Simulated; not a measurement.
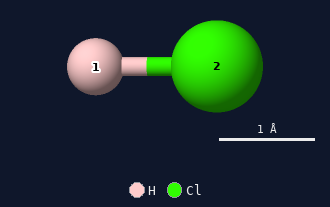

Fig. 1: The input geometry (ball-and-stick view, seen on its broad side; atoms are numbered from 1 in the order of the input). Bond lengths as drawn: Cl–H 1.28 Å.

Geometry relaxation of HCl

HCl, computed with RKS PBE0-D4/def2-TZVP.

Figures and captions count atoms from 1; the log counts them from 0 in places.

What the program printed:
```
Functional definition: PBE0
  name "PBE0"
  cite "Adamo & Barone, J. Chem. Phys. 110, 6158 (1999) doi:10.1063/1.478522"
  cite "Perdew, Burke & Ernzerhof, Phys. Rev. Lett. 77, 3865 (1996) doi:10.1103/PhysRevLett.77.3865"
  parent pbe
  parameter a = 0.25
  parameter kappa = 0.804
  parameter beta = 0.06672455060314922
  exchange = (1 - a)*pbe_x(kappa = kappa, mu = beta*pi^2/3) + a*exact_x
  correlation = pbe_c(beta = beta)
312 factors; their error is unknown
mean field evaluation 1: about -12535.0595 eV, gradient 9.4e0 eV
mean field evaluation 2: about -12535.1405 eV, gradient 8.7e0 eV
mean field evaluation 4: about -12535.2775 eV, gradient 2.2e-1 eV
mean field evaluation 8: about -12535.3161 eV, gradient 5.7e-4 eV
mean field -12535.31612561 eV, -460.6643708737 hartree, gradient 4.2e-5 eV, S^2 0.000000; 0 other end points of the search recorded, 0 dependent functions left out
the calculation of the forces begins
reference -12535.31614098 eV, -460.6643714384 hartree; 9, 9 occupied and 34, 34 virtual orbitals, 312 factors
relax step   1: F+E_penalty+E_count = -12535.32070710 eV  Δ(F+E_penalty+E_count) = +0.000e0 eV  max|allowed force component| = 8.452e-2 eV/Å  Δτ_max = 0.0000 Å  (20 SCF iters, accepted)
these checks for a lower state are left out or cut short: starts, cluster_reference, orbital_swaps, neighbouring_geometries, increment
312 factors; their error is unknown
mean field evaluation 16: about -12535.3164 eV, gradient 9.6e-6 eV
mean field -12535.31640276 eV, -460.6643810589 hartree, gradient 9.9e-6 eV, S^2 0.000000; 0 other end points of the search recorded, 0 dependent functions left out
the calculation of the forces begins
reference -12535.31641812 eV, -460.6643816231 hartree; 9, 9 occupied and 34, 34 virtual orbitals, 312 factors
relax step   2: F+E_penalty+E_count = -12535.32098212 eV  Δ(F+E_penalty+E_count) = -2.750e-4 eV  max|allowed force component| = 3.446e-2 eV/Å  Δτ_max = 0.0013 Å  (26 SCF iters, accepted)
these checks for a lower state are left out or cut short: starts, cluster_reference, orbital_swaps, neighbouring_geometries, increment
312 factors; their error is unknown
mean field -12535.31645841 eV, -460.6643831040 hartree, gradient 6.5e-6 eV, S^2 0.000000; 0 other end points of the search recorded, 0 dependent functions left out
the calculation of the forces begins
reference -12535.31647376 eV, -460.6643836680 hartree; 9, 9 occupied and 34, 34 virtual orbitals, 312 factors
relax step   3: F+E_penalty+E_count = -12535.32103631 eV  Δ(F+E_penalty+E_count) = -5.419e-5 eV  max|allowed force component| = 2.567e-4 eV/Å  Δτ_max = 0.0009 Å  (19 SCF iters, accepted)
312 factors; their error is unknown
mean field evaluation 32: about -12535.2772 eV, gradient 6.1e-1 eV
```

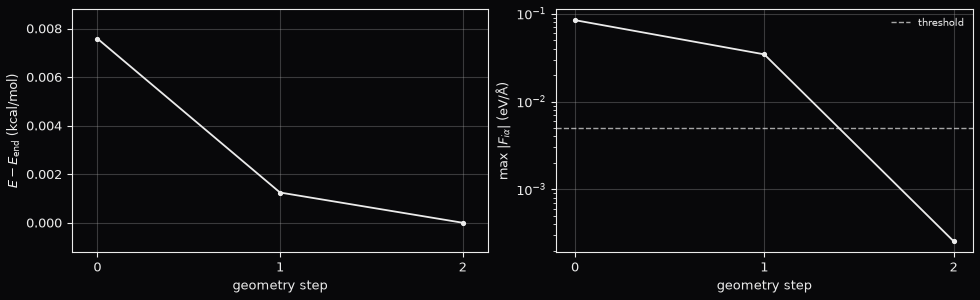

Fig. 2: Progress of the relaxation, step by step (the first geometry is step 0 here and step 1 in the log). After 2 geometry steps the energy has fallen by 0.01 kcal/mol. The largest force component goes from 0.085 to 0.00026 eV/Å. The atoms keep their places after the best rigid fit (all moves are under 0.005 Å). Distances before and after: H1–Cl2 1.283 → 1.279 Å. (Atoms are counted from 1 in the order of the input.)

```
mean field -12535.31645841 eV, -460.6643831040 hartree, gradient 6.6e-6 eV, S^2 0.000000; 1 other end points of the search recorded, 0 dependent functions left out
the calculation of the forces begins
reference -12535.31647376 eV, -460.6643836680 hartree; 9, 9 occupied and 34, 34 virtual orbitals, 312 factors
Total energy: -12535.32105166 eV, -460.6645519026 hartree
Atom 0 at     1.699910    -1.150785     1.934962 Å, force     0.000257     0.000250     0.000255 eV/Å
Atom 1 at     0.953463    -1.877663     1.193386 Å, force    -0.000257    -0.000250    -0.000255 eV/Å
Dipole moment:     0.153282     0.149264     0.152282 e Å
```

Trajectory as extended XYZ (Å, eV, eV/Å), 3 frames, from step=1 to step=3:
```
2
Properties=species:S:1:pos:R:3:forces:R:3 step=1 energy=-12535.32071
H     1.7012   -1.1495    1.9363   -0.0845  -0.0823  -0.0840
Cl    0.9521   -1.8790    1.1921    0.0845   0.0823   0.0840
2
Properties=species:S:1:pos:R:3:forces:R:3 step=2 energy=-12535.32098
H     1.7004   -1.1503    1.9355   -0.0345  -0.0336  -0.0342
Cl    0.9529   -1.8782    1.1929    0.0345   0.0336   0.0342
2
Properties=species:S:1:pos:R:3:forces:R:3 step=3 energy=-12535.32104
H     1.6999   -1.1508    1.9350    0.0003   0.0003   0.0003
Cl    0.9535   -1.8777    1.1934   -0.0003  -0.0003  -0.0003
```

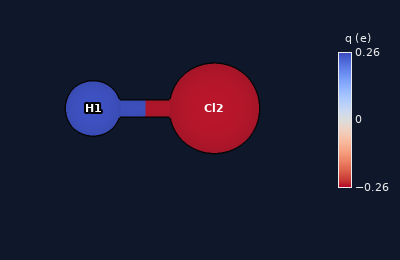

Fig. 3: Mulliken charges, as the colour of each atom (ball-and-stick view, seen on its broad side; atoms are numbered from 1 in the order of the input). By element: H +0.25 and Cl −0.25 e.

The run was set up as follows.

The input:
```yaml
crystal:
  periodic: [false, false, false]
  atoms:
    - {symbol: H, position_ang: [1.701236, -1.149494, 1.936279]}
    - {symbol: Cl, position_ang: [0.952137, -1.878954, 1.192069]}
basis:
  gaussian: {orbitals: def2-TZVP}
hamiltonian: {xc: pbe0, dispersion: d4}
relax: {f_tol: 0.005, max_steps: 200}
```

Launched with:
```bash
dft run in.yaml --threads 4 --pin off --events-out ev --progress --plain --max-ram 9574MiB
```

Summary:

| quantity | value |
| --- | --- |
| outcome | converged |
| total energy | −12535.3211 eV |
| mean-field energy | −12535.3165 eV |
| dispersion energy | −0.0046 eV |
| SCF solution under orbital rotations | stable |
| largest force (length of the vector) at the end | under 0.001 eV/Å |
| dipole moment | 1.26 D |
| hardware | 4 threads of Intel Xeon @ 2.50GHz, 180 GiB of memory available, shared host |
| wall time | 1.3 s (CPU time 2.8 s) |
| peak memory | 0.49 GiB |
